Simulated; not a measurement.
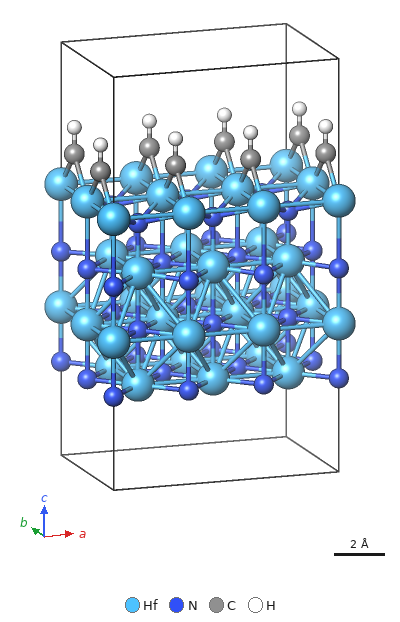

Fig. 1: The structure (ball-and-stick view of the 3 × 2 repeat of the cell, with the vacuum cut short, seen slightly off an axis). An atom can appear more than once, as a periodic image.

**Single-point calculation, with input and output: Hf4HCN4**

System: Hf4HCN4 (slab, 10 atoms in the cell).
Method: DFT, PBEsol, plane waves, PAW, no spin polarisation.

The structure derives from an entry of the Crystallography Open Database. Some settings of this run were made unusual or wrong on purpose.

### The input
```yaml
crystal:
  lattice:
    - [3.1830776023, 0.0, 0.0]
    - [0.0, 3.1830776023, 0.0]
    - [0.0, 0.0, 26.852327273]
  atoms:
    - { symbol: Hf, position: [0.5, 0.5, 0.3165461196] }
    - { symbol: "N", position: [0.0, 0.0, 0.3165461196] }
    - { symbol: Hf, position: [0.0, 0.0, 0.4003666292] }
    - { symbol: "N", position: [0.5, 0.5, 0.4003666292] }
    - { symbol: Hf, position: [0.5, 0.5, 0.4881773174] }
    - { symbol: "N", position: [0.0, 0.0, 0.4852234244] }
    - { symbol: Hf, position: [0.0, 0.0, 0.5887867726] }
    - { symbol: "N", position: [0.5, 0.5, 0.5646767786] }
    - { symbol: C, position: [0.0, 0.5, 0.6482718525] }
    - { symbol: H, position: [0.0, 0.5, 0.6892101588] }
basis:
  ecutwfc: 420
kpoints:
  mp_grid: { grid: [9, 9, 1] }
hamiltonian:
  xc: pbesol
scf:
  occupations: { method: fermi_dirac, width: 1.0 }
  max_iter: 75
output:
  forces: true
  eigenvalues: true
efield:
  axis: 3
  dipole_correction: true
  ramp_width: 0.04
```

Run as:
```bash
dft run input.yaml --threads 2 --pin off --max-ram 5120MiB --backend cpu --events-out ev --progress --plain --runs-dir out
```

### Log
```
band count auto-derived: 124 (N_el = 129.0; filled up to band 65; 78 by the electrons, moments and atoms)
Engine: dft, x86_64-unknown-linux-gnu
Pseudopotentials: kind: paw
Pseudopotential: Hf, paw, valence charge 26, recommended cutoff 420 eV (normal), Hf.paw
Pseudopotential: N, paw, valence charge 5, recommended cutoff 420 eV (normal), N.paw
Pseudopotential: C, paw, valence charge 4, recommended cutoff 420 eV (normal), C.paw
Pseudopotential: H, paw, valence charge 1, recommended cutoff 420 eV (normal), H.paw
Functional definition: PBEsol
  exchange = pbesol_x
  correlation = pbesol_c
Crystal: 10 atoms, lattice volume = 272.067 Å³
Basis set: ecut = 420 eV, 5361 PW (Γ), exchange–correlation on 48×48×360 points (8 copies of the dense FFT grid, shifted against one another)
Bands: 124, of which v1, the nominal top of the filled ones, is band 65 counted from 1 (64 counted from 0)
Symmetry: 4 space group operations
Space group: Pmm2 (ITA 25), of the structure as read, at distance tolerance 6.5e-5 Å
k-points: 25 of 81
Non-local potential: Hf, projectors of the file, l = 0: 3, l = 1: 2, l = 2: 2, l = 3: 3
Non-local potential: N, projectors of the file, l = 0: 2, l = 1: 2, l = 2: 1
Non-local potential: C, projectors of the file, l = 0: 2, l = 1: 2, l = 2: 1
Non-local potential: H, projectors of the file, l = 0: 2, l = 1: 1
PAW form: soft (Blöchl's): semilocal exchange-correlation on the pseudo side does not see the compensation charge
PAW frozen core: Hf, regenerated for the run's functional, and the local potential with it (the file was generated under x = pbe(κ = 0.804, μ = 0.2195149727645171), c = pbe(β = 0.06672455060314922))
PAW frozen core: N, regenerated for the run's functional, and the local potential with it (the file was generated under x = pbe(κ = 0.804, μ = 0.2195149727645171), c = pbe(β = 0.06672455060314922))
PAW frozen core: C, regenerated for the run's functional, and the local potential with it (the file was generated under x = pbe(κ = 0.804, μ = 0.2195149727645171), c = pbe(β = 0.06672455060314922))
PAW one-centre angular grid: Hf, 590 points (default); XC on 64 Gauss nodes
PAW one-centre angular grid: N, 110 points (default); XC on 64 Gauss nodes
PAW one-centre angular grid: C, 110 points (default); XC on 64 Gauss nodes
PAW one-centre angular grid: H, 110 points (default); XC on 64 Gauss nodes
Initial density: superposition of atomic densities (neutral atoms: chi_scale 0, normalization atom), corrected by the library's trained network
Initial wavefunctions: pseudopotential atomic-orbital guess
Functional: x = pbesol(κ = 0.804, μ = 0.12345679012345678), c = pbesol(β = 0.046)
SCF iter   1: F=—  HF=-64184.030858 eV  |F-HF|=—  |Δ(HF+E_count)|=         —  Δρ=1.68e-2  dr2=8.57e0  ethr=1.77e-3  p=-0.093 e·Å  D=-6.19e-2 V/Å  ΔV_dip=1.66 eV  dr2_dipole=5.11e0  V_vac-E_F(+/−)=4.99/3.32 eV  ⟨swp⟩=8.6  Hψ=14857  notcnv=0
efield: sawtooth ramp at fractional position 0.9829 (placed from the atoms, in the widest stretch of the axis that holds none; the zero of the levels goes with the place), width 0.0400; the density the first Hamiltonian is built on has a dipole p = -0.093 e·Å; the dipole correction subtracts the counter field D = -6.19e-2 V/Å, which shifts the + side's vacuum level by +1.66 eV against the − side's; the planar-averaged density in the ramp window peaks in size at 3.1e-5 e/Å³
preconditioner: auto → LDOS  [metal: Δε(μ)=0.123 eV  Ē_g=23.788 eV  σ=1.000 eV  W_gap=0.03  n_scr=64 (ndim 8)  ℏωp=24.8 eV  f_vac=0.557  D(μ)=3.45/eV (n_scr^D=12)  β→1.0]
SCF iter   2: F=—  HF=-64183.768072 eV  |F-HF|=—  |Δ(HF+E_count)|=   2.63e-1  Δρ=7.43e-3  dr2=1.82e-1  ethr=1.77e-3  p=-0.044 e·Å  D=-2.91e-2 V/Å  ΔV_dip=0.78 eV  dr2_dipole=2.72e-2  V_vac-E_F(+/−)=4.99/4.21 eV  ⟨swp⟩=1.1  Hψ=3580  notcnv=0
SCF iter   3: F=—  HF=-64183.750685 eV  |F-HF|=—  |Δ(HF+E_count)|=   1.74e-2  Δρ=3.99e-3  dr2=4.84e-2  ethr=1.41e-4  p=-0.032 e·Å  D=-2.10e-2 V/Å  ΔV_dip=0.56 eV  dr2_dipole=3.04e-3  V_vac-E_F(+/−)=5.13/4.57 eV  ⟨swp⟩=2.0  Hψ=3925  notcnv=0
SCF iter   4: F=—  HF=-64183.739260 eV  |F-HF|=—  |Δ(HF+E_count)|=   1.14e-2  Δρ=4.80e-4  dr2=1.11e-3  ethr=3.75e-5  p=-0.029 e·Å  D=-1.91e-2 V/Å  ΔV_dip=0.51 eV  dr2_dipole=3.47e-4  V_vac-E_F(+/−)=5.16/4.65 eV  ⟨swp⟩=2.0  Hψ=4578  notcnv=0
SCF iter   5: F=—  HF=-64183.739713 eV  |F-HF|=—  |Δ(HF+E_count)|=   4.52e-4  Δρ=1.44e-4  dr2=1.28e-4  ethr=8.61e-7  p=-0.025 e·Å  D=-1.65e-2 V/Å  ΔV_dip=0.44 eV  dr2_dipole=1.67e-5  V_vac-E_F(+/−)=5.16/4.72 eV  ⟨swp⟩=3.0  Hψ=5610  notcnv=0
SCF iter   6: F=—  HF=-64183.739689 eV  |F-HF|=—  |Δ(HF+E_count)|=   2.41e-5  Δρ=6.22e-5  dr2=1.73e-5  ethr=9.92e-8  p=-0.024 e·Å  D=-1.58e-2 V/Å  ΔV_dip=0.42 eV  dr2_dipole=2.86e-7  V_vac-E_F(+/−)=5.18/4.76 eV  ⟨swp⟩=3.0  Hψ=5781  notcnv=0
SCF iter   7: F=—  HF=-64183.739726 eV  |F-HF|=—  |Δ(HF+E_count)|=   3.75e-5  Δρ=2.02e-5  dr2=1.38e-6  ethr=1.34e-8  p=-0.024 e·Å  D=-1.57e-2 V/Å  ΔV_dip=0.42 eV  dr2_dipole=2.64e-7  V_vac-E_F(+/−)=5.19/4.77 eV  ⟨swp⟩=3.6  Hψ=6832  notcnv=0
SCF iter   8: F=—  HF=-64183.739720 eV  |F-HF|=—  |Δ(HF+E_count)|=   5.77e-6  Δρ=6.70e-6  dr2=1.82e-7  ethr=1.07e-9  p=-0.024 e·Å  D=-1.57e-2 V/Å  ΔV_dip=0.42 eV  dr2_dipole=1.71e-10  V_vac-E_F(+/−)=5.20/4.78 eV  ⟨swp⟩=4.3  Hψ=7358  notcnv=0
SCF iter   9: F=-64183.739720 eV  HF=-64183.739720 eV  |F-HF|=1.82e-10  |Δ(HF+E_count)|=   7.75e-7  Δρ=1.84e-6  dr2=1.93e-8  ethr=7.75e-11  p=-0.024 e·Å  D=-1.58e-2 V/Å  ΔV_dip=0.42 eV  dr2_dipole=5.83e-10  V_vac-E_F(+/−)=5.20/4.78 eV  ⟨swp⟩=13.4  Hψ=17362  notcnv=0
WARN: efield: at this solve's end the planar-averaged density reaches 1.55e-4 e/Å³ inside the ramp window [0.9456, 0.0601] (bound 1e-5 e/Å³); the window's nearer edge stands 6.89 Å from this solve's nearest atom along the axis. Its work functions, free energy, forces, stress, dipole, levels and responses can be off, and this figure does not tell by how much. The cell may have no vacuum along `efield.axis`. A short vacuum, a low `basis.ecutwfc` or `basis.ecutrho_ratio` and negative occupations (`scf.occupations.method`) can put density there. See the manual's quickstart, § The vacuum guard
SCF 1 converged in 9 iterations: F = -64183.739720 eV  dr2 = 1.93e-8
  greatest PAW one-centre occupation: 0.998 electrons in one spin orbital (limit 2), on the Hf atom at site 6 (counted from 0), in its partial waves of l = 3
SCF converged after 9 iterations
Free energy (F): -64183.739720 eV
Harris-Foulkes:  -64183.739720 eV  (|F-HF|=1.82e-10)
Internal energy: -64172.552329 eV  (E = F + TS)
E sigma→0 (E₀):  -64178.146024 eV
Entropy (-TS):   -11.187390 eV (-1118.739 meV/atom)
Fermi energy:    5.104400 eV
Dipole field:    D = -0.015746 V/Å  (p = -0.023675 e·Å, saw-weighted, corrected)
Work function:   Φ+ = 5.1971 eV (in doubt: plateau slope 3.3e-2 eV/Å)   Φ− = 4.7761 eV (in doubt: plateau slope 3.9e-2 eV/Å)
Levels:          The Fermi level and band energies are counted from a zero that moves with the ramp; work functions are not
Vacuum region:   at the solve's end the planar-averaged density reaches 1.55e-4 e/Å³ inside the ramp window [0.9456, 0.0601] (bound 1e-5 e/Å³)
--- Per-component energies (eV) ---
  E_band       = -1495.636599
  E_kinetic    = 2315.179920
  E_local      = -284868.271749  (includes V_loc(G=0)·N_el)
  E_nonlocal   = -4741.321568
  E_hartree    = 140818.571144
  E_xc         = -1483.108089
  E_vxc        = -1436.120783  (∫ρ·V_xc dr)
  E_paw        = -27811.819783  (= ΣΔE_a)
  E_vpaw       = 5600.313654  (= ΣTr[D̂ρ^β])
  E_aug_tail   = -0.000910  (compensation charges beyond the density's cutoff)
  E_efield     = 0.000186  (sawtooth field / dipole correction)
  E_vefield    = -2.584847  (∫n·V_field dr)
  E_ewald      = 111593.080656
  E_core_change = 5.137862  (= ΣΔE_core)
  E_smearing   = -11.187390  (= −TS)
  E_closure    = -0.000000  (closes the sum)
  Σ components = -64183.739720   (vs F -64183.739720, Δ=0.00e0)
--- Forces (eV/Å), atoms counted from 1 ---
  atom   1  Hf     0.00000000     0.00000000     0.20273992
  atom   2  N      0.00000000     0.00000000    -0.24260332
  atom   3  Hf     0.00000000     0.00000000     0.22067557
  atom   4  N      0.00000000     0.00000000    -0.39212484
  atom   5  Hf     0.00000000     0.00000000    -0.41535824
  atom   6  N      0.00000000     0.00000000     0.05249626
  atom   7  Hf     0.00000000     0.00000000    -0.43291949
  atom   8  N      0.00000000     0.00000000     0.83697267
  atom   9  C      0.00000000     0.00000000    -0.02196543
  atom  10  H      0.00000000     0.00000000     0.19261351
  max |Σ_I F_I| component: 5.27e-4 eV/Å
--- Band table (eV; the first three rows and the last of 25) ---
  k-point 0: bands = ["-57.1011", "-56.8944", "-56.7777", "-56.6620", "-26.1294", "-25.8287", "-25.6614", "-25.6614", "-25.5355", "-25.4941", "-25.4940", "-25.3516", "-25.3509", "-25.3445", "-25.2255", "-25.1223", "-11.3790", "-10.5132", "-10.3279", "-9.6555", "-7.0665", "-7.0493", "-7.0493", "-7.0285", "-6.9992", "-6.9871", "-6.9870", "-6.8513", "-6.8513", "-6.8126", "-6.8115", "-6.7837", "-6.7758", "-6.7758", "-6.7147", "-6.7146", "-6.6948", "-6.6885", "-6.6600", "-6.6545", "-6.6543", "-6.6393", "-6.6116", "-6.6097", "-6.6056", "-6.5987", "-6.5780", "-6.5537", "-5.5551", "-0.7012", "-0.2548", "0.3559", "1.3830", "1.9716", "1.9735", "2.2963", "2.3102", "2.3615", "2.5186", "2.5424", "2.5738", "3.0181", "3.0287", "3.4453", "4.4796", "4.9142", "4.9704", "5.9837", "6.0694", "6.7127", "6.7233", "8.0311", "8.1191", "8.8020", "8.8653", "8.8812", "8.9013", "8.9784", "9.1840", "9.4013", "9.4300", "9.6976", "9.8179", "10.3172", "10.4559", "10.5744", "10.5796", "10.8963", "11.2972", "11.6382", "12.1013", "12.5000", "13.0834", "13.6610", "14.4509", "14.9970", "15.9730", "16.3031", "17.1350", "17.7434", "18.1424", "18.8125", "19.1800", "20.3218", "20.6398", "20.6399", "21.0723", "21.5547", "21.5731", "21.6655", "21.9379", "22.1896", "22.2717", "23.0758", "23.2484", "23.3913", "23.4930", "23.5934", "23.8930", "24.0000", "24.0223", "24.1309", "24.2460", "24.2537"]
  k-point 1: bands = ["-57.0984", "-56.8919", "-56.7754", "-56.6595", "-26.1202", "-25.8620", "-25.7005", "-25.6486", "-25.5925", "-25.5011", "-25.4873", "-25.4057", "-25.3458", "-25.3377", "-25.2198", "-25.1819", "-11.2019", "-10.3608", "-10.1796", "-9.5351", "-7.0642", "-7.0455", "-7.0414", "-7.0262", "-7.0002", "-6.9915", "-6.9834", "-6.8460", "-6.8437", "-6.8103", "-6.8072", "-6.7850", "-6.7797", "-6.7754", "-6.7080", "-6.7079", "-6.6892", "-6.6864", "-6.6612", "-6.6601", "-6.6537", "-6.6427", "-6.6084", "-6.6073", "-6.6011", "-6.5954", "-6.5793", "-6.5593", "-5.5147", "-0.7559", "-0.3041", "0.2157", "1.0319", "1.2691", "1.5676", "1.5824", "1.7601", "2.0080", "2.1137", "2.2708", "2.5955", "2.8893", "3.3907", "4.2269", "4.4250", "5.1443", "5.5164", "5.9557", "6.0636", "6.7269", "6.7513", "8.6476", "8.7219", "8.8276", "8.8946", "9.1164", "9.2033", "9.3366", "9.6156", "9.6968", "9.8847", "10.0074", "10.1774", "10.4382", "10.5631", "10.5894", "10.6415", "10.9089", "11.3568", "11.8530", "12.0504", "13.1012", "13.3497", "13.8656", "14.4995", "15.0683", "16.1448", "16.6724", "17.1145", "17.6397", "17.9527", "18.1777", "18.7829", "19.5861", "20.4731", "20.6325", "20.7884", "20.8152", "21.1420", "21.2999", "21.4790", "21.6185", "21.8811", "22.2809", "22.5376", "22.6128", "22.8890", "23.2984", "23.6032", "23.8808", "23.9196", "24.1395", "24.1936", "24.2961"]
  k-point 2: bands = ["-57.0915", "-56.8854", "-56.7695", "-56.6534", "-26.1134", "-25.9828", "-25.7835", "-25.7016", "-25.6153", "-25.5774", "-25.4712", "-25.4644", "-25.3485", "-25.3313", "-25.3088", "-25.2053", "-10.7326", "-9.9690", "-9.7878", "-9.2341", "-7.0573", "-7.0373", "-7.0255", "-7.0195", "-7.0030", "-6.9901", "-6.9716", "-6.8281", "-6.8234", "-6.8064", "-6.7940", "-6.7882", "-6.7836", "-6.7745", "-6.6902", "-6.6888", "-6.6842", "-6.6708", "-6.6690", "-6.6642", "-6.6519", "-6.6458", "-6.6067", "-6.5957", "-6.5886", "-6.5881", "-6.5793", "-6.5710", "-5.4069", "-1.0825", "-0.8485", "-0.0932", "0.1174", "0.4558", "0.6096", "0.7620", "0.9640", "1.1916", "1.4303", "1.6023", "2.0546", "2.9260", "3.7099", "4.7838", "5.5925", "6.0471", "6.1144", "6.2737", "6.5267", "7.0126", "7.0131", "8.3710", "8.8225", "9.3770", "9.5733", "9.6393", "9.9122", "9.9242", "10.1615", "10.1906", "10.3543", "10.5471", "10.6699", "10.8937", "11.3164", "11.5141", "11.5151", "11.7339", "11.8195", "12.3115", "12.6875", "13.7727", "14.0130", "14.3707", "14.6447", "15.3964", "15.9059", "16.2976", "16.6862", "17.3093", "17.7929", "17.9033", "18.2120", "18.4256", "18.7375", "19.4193", "19.8221", "20.2310", "20.4232", "20.5792", "21.0695", "21.1223", "21.2731", "21.5033", "21.5448", "22.1486", "22.3286", "22.4735", "23.0551", "23.2391", "23.2968", "23.9662", "24.1435", "24.4511"]
  k-point 24: bands = ["-57.0582", "-56.8523", "-56.7381", "-56.6226", "-26.1160", "-26.1077", "-25.9290", "-25.8842", "-25.8716", "-25.7344", "-25.7214", "-25.6432", "-25.6030", "-25.5751", "-25.5198", "-25.2869", "-10.5019", "-10.0489", "-9.7085", "-9.0644", "-7.0591", "-7.0573", "-7.0287", "-7.0273", "-6.9896", "-6.9683", "-6.9623", "-6.8232", "-6.8162", "-6.8162", "-6.7993", "-6.7925", "-6.7706", "-6.7580", "-6.6975", "-6.6966", "-6.6935", "-6.6666", "-6.6593", "-6.6531", "-6.6396", "-6.6368", "-6.6104", "-6.6069", "-6.5883", "-6.5793", "-6.5501", "-6.5356", "-4.5937", "-0.2041", "-0.1035", "0.1549", "0.1871", "0.2864", "0.6729", "0.6876", "0.9840", "1.2753", "1.6235", "1.7509", "2.0056", "2.2815", "3.4247", "4.0770", "4.2142", "4.9546", "6.5247", "6.6797", "7.1186", "8.8190", "9.3216", "9.3912", "10.2553", "10.8611", "10.9959", "11.1692", "11.2853", "11.3814", "11.5589", "11.5702", "11.5949", "12.0620", "12.1546", "12.5202", "12.8857", "13.6272", "13.7207", "14.0978", "14.2766", "14.5497", "14.6538", "14.7753", "15.0618", "15.4514", "15.6075", "15.8073", "15.9116", "16.0580", "16.2063", "16.5848", "16.7140", "16.8225", "17.1190", "17.1693", "17.4625", "17.5376", "17.8092", "17.8472", "18.2511", "18.4942", "18.5817", "18.6596", "19.0170", "19.2723", "19.4183", "19.6676", "19.9454", "20.1296", "20.2471", "20.8514", "20.9841", "20.9907", "21.1926", "21.4986"]
```

### What the run reported

| quantity | value |
| --- | --- |
| outcome | converged |
| electrons treated | 129 |
| free energy | −64183.7397 eV |
| Fermi energy | 5.104 eV |
| gap on the k-point mesh | none (metallic) |
| largest force (length of the vector) | 0.837 eV/Å |
| hardware | 2 threads of AMD EPYC (Zen 5), 32 GiB of memory available, shared host |
| wall time | 17 s (CPU time 34 s) |
| peak memory | 1.1 GiB |

### What went wrong

This input holds a deliberate fault: a smearing of electronvolts (`scf.occupations`). So wide a smearing fills empty bands and washes out gaps and moments. The program still converged, but the numbers can't be taken as results for the intended system. The program warns: the density in the vacuum is higher than it should be, so vacuum levels may be off.
